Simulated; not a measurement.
# TiO2: magnetic order and moments

The task, for TiO2: make a base run at the listed cell, then find which magnetic order is lowest, then follow the energy without spin against volume.

Method: DFT r2SCAN, scalar-relativistic, plane waves, PAW.

## 1. The system as given

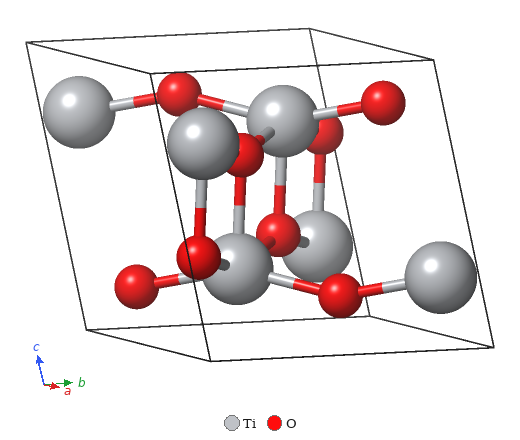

Start, viewed slightly off an axis; titanium light grey, oxygen red. The cell drawn here is the conventional one.

Cell or atoms stand a little off a more symmetric structure (I4_1/amd at a tolerance of 0.3 Å), so results at this geometry aren't those of that ideal crystal.

Coordinates:

```
CELL_PARAMETERS angstrom
2.70603 -2.70666 0.00000
2.70603 2.70666 0.00000
-2.63353 0.00000 4.79664
ATOMIC_POSITIONS crystal
Ti 0.13411 0.86589 0.25000
Ti 0.86589 0.13411 0.75000
O 0.33122 0.08876 0.66715
O 0.66878 0.91124 0.33285
O 0.91124 0.66878 0.83285
O 0.08876 0.33122 0.16715
```

The structure comes from the Materials Project (structure only); it is used as listed.

## 2. Quick check of gap, pressure and forces

input.yaml reads:

```yaml
crystal:
  lattice:
    - [2.706034, -2.706655, 0.0]
    - [2.706034, 2.706655, 0.0]
    - [-2.633531, 0.0, 4.796637]
  atoms:
    - { symbol: Ti, position: [0.13411, 0.86589, 0.25], spin: 1.0 }
    - { symbol: Ti, position: [0.86589, 0.13411, 0.75], spin: 1.0 }
    - { symbol: O, position: [0.331221, 0.088755, 0.667149] }
    - { symbol: O, position: [0.668779, 0.911245, 0.332851] }
    - { symbol: O, position: [0.911245, 0.668779, 0.832851] }
    - { symbol: O, position: [0.088755, 0.331221, 0.167149] }
basis:
  ecutwfc: 500
kpoints:
  mp_grid: { grid: [6, 6, 4] }
hamiltonian:
  xc: r2scan
scf:
  occupations: { method: gaussian, width: 0.1 }
output:
  forces: true
  stress: true
  eigenvalues: true
  populations: true
magnetization:
  spin_polarized: true
```

The run is started by

```console
$ dft run input.yaml --threads 1 --pin off --max-ram 2560MiB --backend cpu --events-out ev --progress --plain --runs-dir out
```

What it wrote, shortened:

```text
Warning: RAYON_NUM_THREADS=1 ignored (pool sized by the plan → 1); use --threads N
[...]
Pseudopotentials: kind: paw
Pseudopotential: Ti, paw, valence charge 12, recommended cutoff 500 eV (meta_gga), Ti.paw
Pseudopotential: O, paw, valence charge 6, recommended cutoff 500 eV (meta_gga), O.paw
Functional definition: r2SCAN
[...]
Crystal: 6 atoms, lattice volume = 70.264 Å³
Basis set: ecut = 500 eV, 1741 PW (Γ), exchange–correlation on 120×120×160 points (64 copies of the dense FFT grid, shifted against one another)
Bands: 31, of which v1, the nominal top of the filled ones, is band 24 counted from 1 (23 counted from 0)
Symmetry: 4 space group operations
Space group: C2/c (ITA 15), of the structure as read, at distance tolerance 4.1e-5 Å
Magnetic group: BNS 15.85 (UNI 92), of the structure as read, at distance tolerance 4.1e-5 Å
k-points: 47 of 144
[...]
WARN: the starting moments were not kept: the SCF closed with an absolute magnetisation of 8.7e-6 μB, where they sum to 2 μB in size (2 sites). That is at most 0.1 of that sum. Measured as dr2_m measures the in/out step, that magnetisation stands 1.4e-11 eV from none, at or under the [...]
--- Forces (eV/Å), atoms counted from 1 ---
  atom   1  Ti     0.00000000     0.06140287     0.00000000
  atom   2  Ti     0.00000000    -0.06140287     0.00000000
  atom   3  O      0.01391423    -0.04728537    -0.22351181
  atom   4  O     -0.01391423     0.04728537     0.22351181
  atom   5  O     -0.01391423    -0.04728537     0.22351181
  atom   6  O      0.01391423     0.04728537    -0.22351181
[...]
--- Stress (GPa, compression-positive) ---
       -6.410215       0.000000      -0.323486
        0.000000      -6.449207       0.000000
       -0.323491       0.000000      -6.235410
  P = ⅓ Tr σ = -6.3649 GPa (-63.649 kbar)
--- Band table (eV; the first three rows and the last of 94) ---
[...]
--- Löwdin populations: 6 sites ---
  site symbol       q [e]    m [muB]
     0     Ti     10.5377    -0.0000
     1     Ti     10.5377    -0.0000
     2      O      6.6892     0.0000
     3      O      6.6892     0.0000
     4      O      6.6892     0.0000
     5      O      6.6892     0.0000
  spilling = 0.003493 (of n_electrons = 48.000000)
```

It took 22 s on 1 thread of Intel Xeon 6975P-C (Granite Rapids), shared host; peak memory 0.69 GiB.

By site:

| atom | Löwdin electrons |
| --- | --- |
| Ti1 | 10.54 |
| Ti2 | 10.54 |
| O3 | 6.69 |
| O4 | 6.69 |
| O5 | 6.69 |
| O6 | 6.69 |

The Löwdin counts miss 0.17 of the 48 electrons, which the atomic orbitals do not span, so they are no charges.

From the probe: pressure -6.4 GPa, largest force 0.23 eV/Å, gap on this mesh 2.44 eV. The gap decides the next run's mesh: 8×8×6 points and a smearing of 0.02 eV.

## 3. Base run on a denser mesh

input.yaml reads:

```yaml
crystal:
  lattice:
    - [2.706034, -2.706655, 0.0]
    - [2.706034, 2.706655, 0.0]
    - [-2.633531, 0.0, 4.796637]
  atoms:
    - { symbol: Ti, position: [0.13411, 0.86589, 0.25] }
    - { symbol: Ti, position: [0.86589, 0.13411, 0.75] }
    - { symbol: O, position: [0.331221, 0.088755, 0.667149] }
    - { symbol: O, position: [0.668779, 0.911245, 0.332851] }
    - { symbol: O, position: [0.911245, 0.668779, 0.832851] }
    - { symbol: O, position: [0.088755, 0.331221, 0.167149] }
basis:
  ecutwfc: 500
kpoints:
  mp_grid: { grid: [8, 8, 6] }
hamiltonian:
  xc: r2scan
scf:
  occupations: { method: gaussian, width: 0.02 }
output:
  forces: true
  stress: true
  eigenvalues: true
  populations: true
  write_density: true
  write_potential: true
  elf: true
  volumetric_format: npy
```

The run is started by

```console
$ dft run input.yaml --threads 1 --pin off --max-ram 2560MiB --backend cpu --events-out ev --progress --plain --runs-dir out
```

What it wrote, shortened:

```text
Warning: RAYON_NUM_THREADS=1 ignored (pool sized by the plan → 1); use --threads N
[...]
[... 4 set-up lines as earlier in the session ...]
[...]
Crystal: 6 atoms, lattice volume = 70.264 Å³
[...]
--- Stress (GPa, compression-positive) ---
       -6.408314       0.000000      -0.323390
        0.000000      -6.447291       0.000000
       -0.323394       0.000000      -6.237836
  P = ⅓ Tr σ = -6.3645 GPa (-63.645 kbar)
--- Band table (eV; the first three rows and the last of 114) ---
[...]
--- Löwdin populations: 6 sites ---
  site symbol       q [e]
     0     Ti     10.5377
     1     Ti     10.5377
     2      O      6.6892
     3      O      6.6892
     4      O      6.6892
     5      O      6.6892
  spilling = 0.003494 (of n_electrons = 48.000000)
```

Wall time 17 s (1 thread of Intel Xeon 6975P-C (Granite Rapids), shared host); peak memory 0.69 GiB.

Per atom:

| atom | Löwdin electrons |
| --- | --- |
| Ti1 | 10.54 |
| Ti2 | 10.54 |
| O3 | 6.69 |
| O4 | 6.69 |
| O5 | 6.69 |
| O6 | 6.69 |

The Löwdin counts miss 0.17 of the 48 electrons, which the atomic orbitals do not span, so they are no charges.

The maps below are laid out on this run's own conventional cell (a, b, c = 5.412, 5.413, 5.472 Å).

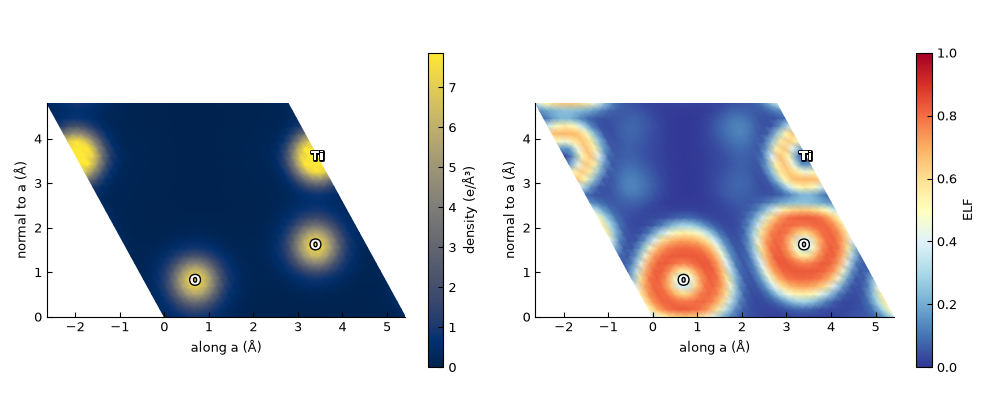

Density (left) and ELF (right) in a lattice plane of the grid's cell (edges 5.41 and 5.47 Å, at 0.121 of the third edge), which holds Ti and O. Only atoms in the plane are labelled; the density scale stops at 7.87 e/Å³. Both are smooth fields of the valence electrons: close to the nuclei they are not physical.

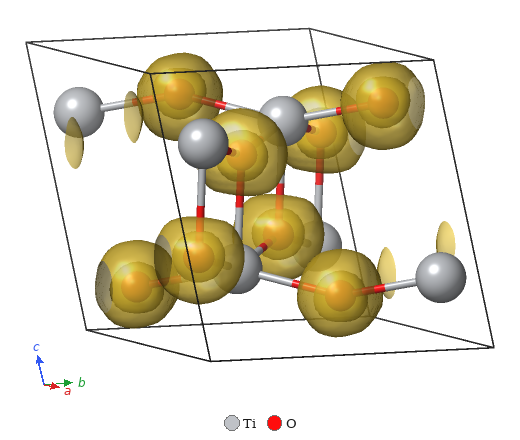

Surface of ELF = 0.78, drawn in one cell.

Maxima of ELF outside the ion cores: 0.84 in the shell around O, 0.6 Å from O.

This run gives -1215.4356 eV/atom at zero smearing, pressure -6.36 GPa, largest force 0.228 eV/Å and a gap of 2.44 eV on the mesh.

## 4. Start: large parallel starting moments

input.yaml, as its differences from that of step 3:

```diff
@@ -6,4 +6,4 @@
   atoms:
-    - { symbol: Ti, position: [0.13411, 0.86589, 0.25] }
-    - { symbol: Ti, position: [0.86589, 0.13411, 0.75] }
+    - { symbol: Ti, position: [0.13411, 0.86589, 0.25], spin: 2.5 }
+    - { symbol: Ti, position: [0.86589, 0.13411, 0.75], spin: 2.5 }
     - { symbol: O, position: [0.331221, 0.088755, 0.667149] }
@@ -25,5 +25,3 @@
   populations: true
-  write_density: true
-  write_potential: true
-  elf: true
-  volumetric_format: npy
+magnetization:
+  spin_polarized: true
```

The run is started by

```console
$ dft run input.yaml --threads 1 --pin off --max-ram 2560MiB --backend cpu --events-out ev --progress --plain --runs-dir out
```

What it wrote, shortened:

```text
Warning: where an SCF of this run starts from atoms to list the orders of its open shells, Ti (sites 0, 1, from 0) starts with 2.00 μB on its 3d shell, in the place of the 2.50 μB that the deck gives it: its open shells can hold no more by Hund's first rule. To start from spheres of the [...]
Warning: RAYON_NUM_THREADS=1 ignored (pool sized by the plan → 1); use --threads N
[...]
[... 4 set-up lines as earlier in the session ...]
[...]
Crystal: 6 atoms, lattice volume = 70.264 Å³
[...]
WARN: the starting moments were not kept: the SCF closed with an absolute magnetisation of 2.4e-6 μB, where they sum to 5 μB in size (2 sites). That is at most 0.1 of that sum. Measured as dr2_m measures the in/out step, that magnetisation stands 7.9e-13 eV from none, at or under the [...]
  atom   3  O      0.01393044    -0.04722833    -0.22287367
  atom   4  O     -0.01393044     0.04722833     0.22287367
  atom   5  O     -0.01393044    -0.04722833     0.22287367
  atom   6  O      0.01393044     0.04722833    -0.22287367
[...]
--- Stress (GPa, compression-positive) ---
       -6.408432       0.000000      -0.323373
        0.000000      -6.447412       0.000000
       -0.323377       0.000000      -6.237888
  P = ⅓ Tr σ = -6.3646 GPa (-63.646 kbar)
--- Band table (eV; the first three rows and the last of 228) ---
[...]
--- Löwdin populations: 6 sites ---
  site symbol       q [e]    m [muB]
     0     Ti     10.5377     0.0000
     1     Ti     10.5377     0.0000
     2      O      6.6892    -0.0000
     3      O      6.6892    -0.0000
     4      O      6.6892    -0.0000
     5      O      6.6892    -0.0000
  spilling = 0.003494 (of n_electrons = 48.000000)
```

Run time: 57 s. Hardware: 1 thread of Intel Xeon 6975P-C (Granite Rapids), shared host; peak memory 0.9 GiB.

This run gives -1215.4356 eV/atom at zero smearing, pressure -6.36 GPa, largest force 0.228 eV/Å and a gap of 2.44 eV on the mesh. The moments have vanished. The log warns that the starting moments were lost; that the state wasn't tested for a lower one.

(Part 1 of 2 ends here.)
